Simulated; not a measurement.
# Zn_S (+2) in a 54-atom cell of ZnS (F-43m), part 2 of 2

Wanted: the geometry of Zn_S at charge +2 in ZnS (F-43m), and the states that it brings. We take a cell of 54 host atoms with 1 S taken out and 1 Zn put in.

Plane-wave PAW DFT, r2SCAN; relaxation and single points of a defect supercell at fixed charge in a uniform background.

So far: Starting point; Relaxing the atoms, r2SCAN.

### 3. Single point on the relaxed structure

Level of this step: plane-wave PAW DFT, r2SCAN; single point of a charged defect supercell on the structure relaxed with r2SCAN; PAW set soft_1.

The relaxed structure is kept and the sampling changed to a 2×2×2 shifted mesh. This run also reports how far each state near the gap is spread.

The sampling is now a 2×2×2 shifted mesh.

Input file qp2.point/input.yaml:

```yaml
crystal:
  checkpoint: "../qp2.relax.run"
  host: checkpoint
total_charge: 2
basis:
  ecutwfc: 500
  xc_grid: 2
hamiltonian:
  xc: r2scan
  pseudopotentials: { kind: paw, paw: { folder: soft_1 } }
kpoints:
  mp_grid: { grid: [2, 2, 2], shift: [0.5, 0.5, 0.5] }
scf:
  occupations: { method: fermi_dirac, width: 0.01 }
  max_iter: 80
output:
  forces: true
  eigenvalues: true
  charged_corrections:
    epsilon: 6.09
    static_epsilon: 9.21
    defect_position: [0.25, 0.583333, 0.583333]
  eigenstates: { localisation: true }
  populations: true
checkpoint:
  read: "../qp2.relax.run"
  write: "../qp2.point.run"
  compress: false
  write_wavefunctions: false
  write_every: 100000
```

Launch:

```bash
$ dft run input.yaml --threads 4 --pin off --max-ram 15073MiB --backend cpu --events-out ev --progress --plain --runs-dir out
```

Numbers of over 12 decimals in the logs are rounded to 6 here.

The log of the run:

```text
[...]
crystal.checkpoint: the structure is that of <dir>, a `relax` run, at its step 6: its result, under r2scan at a charge of 2 e; 54 atoms read, 0 with a starting moment; crystal.structure_sha256 for this input is
[...]
Crystal: 54 atoms, lattice volume = 1057.178 Å³
Basis set: ecut = 500 eV, 26813 PW (Γ), exchange–correlation on 180×180×180 points (8 copies of the dense FFT grid, shifted against one another)
Bands: 299, of which v1, the nominal top of the filled ones, is band 245 counted from 1 (244 counted from 0)
Symmetry: 1 space group operations
[...]
k-points: 4 of 8 (time reversal used)
[...]
Stability of the state it starts from, as read at its close in the unpolarized treatment: not read negative (Ritz values of 1 − χ₀K, real part plus size of imaginary part, from 1.1 to 1.2, by its mixing steps under no symmetry)
[...]
SCF iter   9: F=-116732.705485 eV  HF=-116732.705485 eV  |F-HF|=1.57e-9  |Δ(HF+E_count)|=   2.56e-8  Δρ=1.51e-6  dr2=3.05e-8  dr2_τ=5.11e-10  ethr=2.04e-11  ⟨swp⟩=16.0  Hψ=7244  notcnv=0
SCF 1 converged in 9 iterations: F = -116732.705485 eV  dr2 = 3.05e-8
[...]
SCF converged after 9 iterations
Free energy (F): -116732.705485 eV
[...]
Internal energy: -116732.705485 eV  (E = F + TS)
E sigma→0 (E₀):  -116732.705485 eV
Fermi energy:    6.586909 eV
[...]
--- Forces (eV/Å), atoms counted from 1 ---
  atom   1  Zn     0.02277903     0.02302338     0.02267148
  atom   2  S     -0.01799271    -0.02573042    -0.02532885
  [... 1 atom left out ...]
  atom   4  S      0.00518334    -0.05905747     0.00587021
  [... 3 atoms left out ...]
  atom   8  S      0.00461667     0.00439371    -0.05895659
  [... 1 atom left out ...]
  atom  10  Zn     0.03751396     0.03751222     0.03788919
  [... 6 atoms left out ...]
  atom  17  Zn     0.08832348    -0.04890392    -0.04836951
  [... 11 atoms left out ...]
  atom  29  Zn    -0.04839391     0.08836459    -0.04934871
  [... 3 atoms left out ...]
  atom  33  Zn    -0.04795748    -0.04749528     0.08779314
  [... 1 atom left out ...]
  atom  35  Zn    -0.00219902    -0.00285528    -0.00243864
  [... 10 atoms left out ...]
  atom  46  S     -0.05875535     0.00516464     0.00557300
  [... 1 atom left out ...]
  atom  48  S     -0.04039480     0.03995863    -0.02914039
  [... 3 atoms left out ...]
  atom  52  S     -0.04104485    -0.02856207     0.03995539
  [... 2 atoms left out ...]
  max |Σ_I F_I| component: 8.42e-4 eV/Å
--- Charged-cell corrections in eV (Makov–Payne, q = +2.000 e, ε = 6.090 of the electrons, 9.210 with the ions) ---
[...]
E_corr1          = +1.340772  (monopole, q²α_M/2εL)
  F Makov-Payne    = n/a  (the rows are of the electrons' constant alone; dft place-levels tells what screens the charge)
[...]
--- Band table (eV) ---
[...]
[... further k-points left out ...]
--- Löwdin populations: 54 sites ---
  site symbol       q [e]
     0     Zn     10.6662
     1      S      7.1143
  [... 1 atom left out ...]
     3      S      7.1008
  [... 3 atoms left out ...]
     7      S      7.1008
  [... 1 atom left out ...]
     9     Zn     11.7713
  [... 6 atoms left out ...]
    16     Zn     10.7422
  [... 11 atoms left out ...]
    28     Zn     10.7422
  [... 3 atoms left out ...]
    32     Zn     10.7421
  [... 1 atom left out ...]
    34     Zn     10.7364
  [... 10 atoms left out ...]
    45      S      7.1008
  [... 1 atom left out ...]
    47      S      7.1009
  [... 3 atoms left out ...]
    51      S      7.1009
  [... 2 atoms left out ...]
  spilling = 0.010399 (of n_electrons = 490.000000)
```

Run time: 2.7 min. Hardware: 4 threads of Arm Neoverse V2, shared host; peak memory 7.2 GiB.

The column dr2 measures how far the density is from self-consistency, as an energy; F and HF (Harris–Foulkes) agree once it is small.

Under r2SCAN at a 2×2×2 shifted mesh the largest force component on this structure is 0.09 eV/Å.

From eigenstates.tsv, first k-point; energies on the run's zero. The participation number counts the atoms that a state is spread over, of 54; bands count from 0.

```tsv
spin	band	energy (eV)	occupation	participation	largest share on	share
both	239	4.916	2.00	37.8	S50	0.04
both	240	5.075	2.00	39.1	S36	0.05
both	241	5.091	2.00	39.4	S24	0.04
both	242	5.091	2.00	39.4	S54	0.04
both	243	5.507	2.00	34.2	S24	0.05
both	244	5.507	2.00	34.2	S54	0.05
both	245	8.028	0.00	6.3	Zn10	0.31
both	246	8.242	0.00	6.0	Zn10	0.33
both	247	8.243	0.00	6.0	Zn10	0.33
both	248	8.831	0.00	51.5	Zn35	0.04
both	249	9.489	0.00	33.9	Zn35	0.10
```

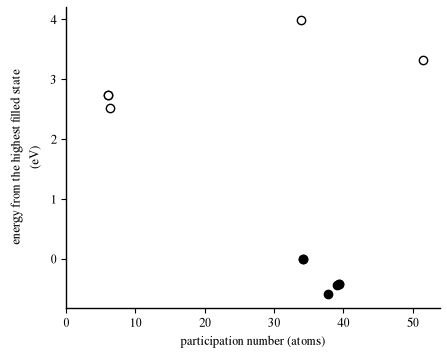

States next to the filling edge at the first k-point: energy against spread. Filled marks are occupied, open marks empty.

Under r2SCAN at the first k-point of a 2×2×2 shifted mesh, the highest filled state is spread over 34 of 54 atoms, and the lowest empty one, 2.52 eV above it, is spread over 6 of 54 atoms.

Löwdin populations of the atoms near the centre, and their excess over far atoms of the same element, which can also hold differences between inequivalent host sites (the log counts sites from 0):

```tsv
atom	distance from the centre (Å)	electrons	excess
Zn10	0.04	11.771	1.101
Zn17	2.73	10.742	0.072
Zn29	2.74	10.742	0.072
Zn33	2.74	10.742	0.072
Zn35	2.80	10.736	0.066
S46	3.82	7.101	-0.014
S48	3.82	7.101	-0.014
S4	3.82	7.101	-0.014
```

From the caveats of place-levels on the r2SCAN run of this state at a 2×2×2 shifted mesh, each cut to its opening words:

- charge +2: it parts from the run that its charge is read beside by 2 carriers, of which the mean alone is read, by its potential at epsilon 6.09, taken for that of held [...]
- charge +2: its alignment with the host at atomic sites is doubtful: the mean over the far sites moves by -0.1351 eV from their farther parts to their nearer, more than [...]

### 4. Results

- charge: +2
- total moment: none, the run has no spin polarisation
- energy gained in the first finished relaxation of this state as set up: 2.25 eV, from the randomly displaced start
- largest displacement from the ideal sites: 0.45 Å
- neighbours of Zn10: Zn 2.72, Zn 2.72, Zn 2.72, Zn 2.83, S 3.79, S 3.79, S 3.79, S 3.82, S 3.82, S 3.82, S 3.82, S 3.82, S 3.82 Å
- correction by place-levels, image charge and alignment (r2SCAN): 0.77 eV
- move of Zn10 off its site: 0.05 Å
- highest filled state at the first k-point: spread over 34 of 54 atoms
- lowest empty state at the first k-point: 2.52 eV above it, spread over 6 of 54 atoms

What this shows: At charge +2 the cell relaxes by 2.25 eV from its start (a figure that depends in part on that start) in its first finished relaxation; after the last one (r2SCAN) atoms stand up to 0.45 Å from the ideal sites; at the first k-point the highest filled state is spread over 34 of 54 atoms and the lowest empty one lies 2.52 eV above it. place-levels (r2SCAN) holds charge +2 at 0 μB, and puts (+2/+1) at 1.38 eV above the valence top, with a gap of 2.70 eV. The energy fell by 2.250 eV from the randomly displaced start; against the sites as typed, Zn35 ends farthest off, by 0.45 Å, once the mean shift is taken out. Against a neutral run at the same places, place-levels reads the difference in charge as narrow (1.28 Å where it is widest against the cell, wide from 1.62 Å); the carrier so read can be that of either run. Limits: r2SCAN makes the gap too small and tends to spread out bound carriers.

[Logs are printed without paths, hosts, clocks, repeated set-up lines and the standing remarks that a program may print on its own settings, such as how far it seeks lower states.]

[Hosts, paths, dates, database ids (printed as entryN), source tags and the programs' standing remarks are cut or masked in the printed files.]

[A defect's name tells the site on which it was built; relaxed atoms can leave that site.]

[For some hosts the program warned that the k-mesh of the response run may be too coarse for force constants and the static dielectric constant; such warnings are not shown here.]
